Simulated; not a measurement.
# FeNi3: which magnetic order is lowest, part 2 of 2

Does FeNi3 prefer parallel or opposed moments?

Plane-wave spin-polarised DFT; first run at LDA; each input names its own settings.

So far, largest site moment (μB): step 2 (start 1: ferro ++++) 2.73; step 3 (start moments [2.8, -1.0, -1.0, -1.0] μB, initial order ferri …) 2.73.

## Step 4: Run 3 (antiferro q=(0,0,1/2) +−+−+−+−) (continued)

Level of this step: LDA; plane-wave spin-polarised DFT, collinear, default PAW files, self-consistent single point.

Site moment by atom:

```tsv
atom	site moment (μB)
Fe1	2.62
Fe2	-2.62
Ni3	0.15
Ni4	-0.15
Ni5	0.00
Ni6	0.00
Ni7	0.00
Ni8	0.00
```

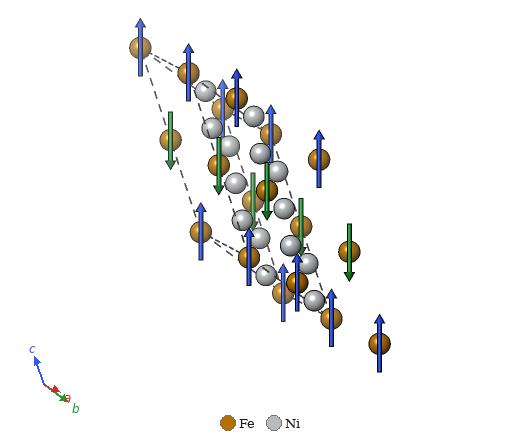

Site moment as arrows, the longest 2.62 μB. Up and down stand for the sign. Arrows give size and sign along the axis of quantisation, drawn up and down the page. The two directions have two colours. 2×1×1 cells are drawn. Some periodic images of atoms are drawn too.

The run ends antiferromagnetic, with moments up to 2.62 μB; some typed moments fell under 0.15 μB, 63.6 meV an atom above the first run in free energy.

## Step 5: Order 4, typed as antiferro q=(1/2,1/2,1/2) +−−++−−+

A self-consistent run from these starting moments shows which magnetic state they lead to.

This order needs a doubled cell of 8 atoms.

This run holds the same structure in another cell (a 4.333 → 8.666 Å, b 4.333 → 7.079 Å, c 8.666 → 3.534 Å, α 131.9 → 90.0°, β 131.9 → 65.9°, γ 70.4 → 35.2°).

Contents of input.yaml:

```yaml
crystal:
  lattice:
    - [-3.533958, 3.533958, 7.079184]
    - [0.0, 0.0, 7.079184]
    - [0.0, 3.533958, 0.0]
  atoms:
    - { symbol: Fe, position: [0.0, 0.0, 0.0], spin: 2.8 }
    - { symbol: Fe, position: [0.5, 0.0, 0.0], spin: -2.8 }
    - { symbol: Ni, position: [0.0, 0.5, 0.0], spin: -1.0 }
    - { symbol: Ni, position: [0.5, 0.5, 0.0], spin: 1.0 }
    - { symbol: Ni, position: [0.0, 0.25, 0.5], spin: 1.0 }
    - { symbol: Ni, position: [0.5, 0.25, 0.5], spin: -1.0 }
    - { symbol: Ni, position: [0.5, 0.75, 0.5], spin: -1.0 }
    - { symbol: Ni, position: [0.0, 0.75, 0.5], spin: 1.0 }
magnetization:
  spin_polarized: true
kpoints:
  mp_grid: { grid: [8, 16, 16] }
hamiltonian:
  xc: lda
scf:
  occupations: { method: fermi_dirac, width: 0.1 }
  lower_state_search: "off"
checkpoint:
  write: ground.run
  compress: false
  write_wavefunctions: false
  write_every: 100000
```

Launch:

```sh
> dft run input.yaml --threads 4 --pin off --max-ram 8192MiB --backend cpu --events-out ev --progress --plain --runs-dir out
```

Numbers of over 12 decimals in the logs are rounded to 6 here.

Output:

```text
[...]
Per-site moments (μB) at R_I (Å): [(2.683440, 1.030790), (-2.683440, 1.030790), (-0.546694, 1.030790), (0.546694, 1.030790), (5.696082210978495e-7, 1.030790), (-5.696082211220336e-7, 1.030790), (-5.696082212237889e-7, 1.030790), (5.696082211590161e-7, 1.030790)]
Free energy (F): -43480.093312 eV
[...]
Internal energy: -43479.736320 eV  (E = F + TS)
E sigma→0 (E₀):  -43479.914816 eV
Entropy (-TS):   -0.356993 eV (-44.624 meV/atom)
Fermi energy:    17.813865 eV
[...]
[key lines of the parts left out:]
SCF converged after 23 iterations
Magnetization: 0.0000 μB (70.0000 up, 70.0000 down)
```

It took 84 s on 4 threads of Arm Neoverse V2, shared host; peak memory 2.9 GiB.

The run ends antiferromagnetic, with moments up to 2.68 μB; some typed moments fell under 0.15 μB, 35.3 meV an atom above the first run in free energy.

## Step 6: Run 5 (antiferro q=(1/2,1/2,1/2) +−−++−+−)

This order needs a doubled cell of 8 atoms.

input.yaml, as its differences from that of step 5:

```diff
@@ -12,4 +12,4 @@
     - { symbol: Ni, position: [0.5, 0.25, 0.5], spin: -1.0 }
-    - { symbol: Ni, position: [0.5, 0.75, 0.5], spin: -1.0 }
-    - { symbol: Ni, position: [0.0, 0.75, 0.5], spin: 1.0 }
+    - { symbol: Ni, position: [0.5, 0.75, 0.5], spin: 1.0 }
+    - { symbol: Ni, position: [0.0, 0.75, 0.5], spin: -1.0 }
 magnetization:
```

Output:

```text
[...]
Crystal: 8 atoms, lattice volume = 88.411 Å³
Basis set: ecut = 420 eV, 1699 PW (Γ), FFT grids on a1−a2−a3, a2, a3
Bands: 91, of which v1, the nominal top of the filled ones, is band 70 counted from 1 (69 counted from 0)
Symmetry: 8 space group operations
[...]
k-points: 205 of 2048 (time reversal used)
[...]
Per-site moments (μB) at R_I (Å): [(2.683448, 1.030790), (-2.683448, 1.030790), (-0.546688, 1.030790), (0.546688, 1.030790), (1.3138701659416214e-6, 1.030790), (-1.3138701660071153e-6, 1.030790), (1.3138701659828254e-6, 1.030790), (-1.3138701661253706e-6, 1.030790)]
Free energy (F): -43480.093312 eV
[...]
Internal energy: -43479.736322 eV  (E = F + TS)
E sigma→0 (E₀):  -43479.914817 eV
Entropy (-TS):   -0.356990 eV (-44.624 meV/atom)
Fermi energy:    17.813851 eV
[...]
[key lines of the parts left out:]
SCF converged after 23 iterations
Magnetization: 0.0000 μB (70.0000 up, 70.0000 down)
```

Run time: 81 s. Hardware: 4 threads; peak memory 1.8 GiB; 5.3 min of CPU time.

The run ends antiferromagnetic, with moments up to 2.68 μB; some typed moments fell under 0.15 μB, 35.3 meV an atom above the first run in free energy.

## Step 7: The states side by side

Lowest of the starts tried; no proof of the ground state; «order kept» is no where a typed moment turned over or fell under 0.15 μB. Ranking, by row:

```tsv
typed order	final state	order kept	energy over the lowest (meV an atom)	energy (meV a magnetic atom)	largest moment (μB)	net moment (μB a cell)	atoms
ferro ++++	ferromagnetic	yes	0	0	2.728	4.476	4
ferri +---	ferromagnetic	no	0	0	2.728	4.476	4
antiferro q=(1/2,1/2,1/2) +--++--+	antiferromagnetic	no	35.35	35.35	2.683	0	8
antiferro q=(1/2,1/2,1/2) +--++-+-	antiferromagnetic	no	35.35	35.35	2.683	0	8
antiferro q=(0,0,1/2) +-+-+-+-	antiferromagnetic	no	63.6	63.6	2.625	0	8
```

## Step 8: What came out

```
lowest state found                : ferromagnetic (typed ferro ++++)
largest site moment in that state : 2.73 μB
net moment a cell in that state   : 4.48 μB
next state                        : antiferromagnetic, 35.3 meV a magnetic atom higher
```

Of the runs that finished, the ferromagnetic state from the start «ferro ++++» lies lowest, with moments up to 2.73 μB, 35 meV a magnetic atom below the next, an antiferromagnetic state. 4 of 5 starts lost or turned typed moments, so their energies belong to the state reached, not the one typed.

**Limits.** Only free energies at a smearing of 0.1 eV are compared; with states at the Fermi level the differences shift at zero width. Only 3 distinct collinear end states were compared; further patterns, canted and longer-period orders are not in the ranking. The cell is a computed entry of a database, at its computed volume; whether it is the phase that this substance takes at low temperature was not checked, so the results belong to this structure alone. The program's own search for lower states was off in the run that this rests on.

[Logs and program files are shortened in this print: banners, set-up blocks, solver, clock and traceback lines can be left out without a mark of their own.]

[Logs are printed without paths, hosts, clocks, repeated set-up lines and the standing remarks that a program may print on its own settings, such as how far it seeks lower states.]

[Hosts, paths, dates, database ids (printed as entryN), source tags and the programs' standing remarks are cut or masked in the printed files.]

[Where a cell is said to come from a database of computed structures, the database is the Materials Project.]
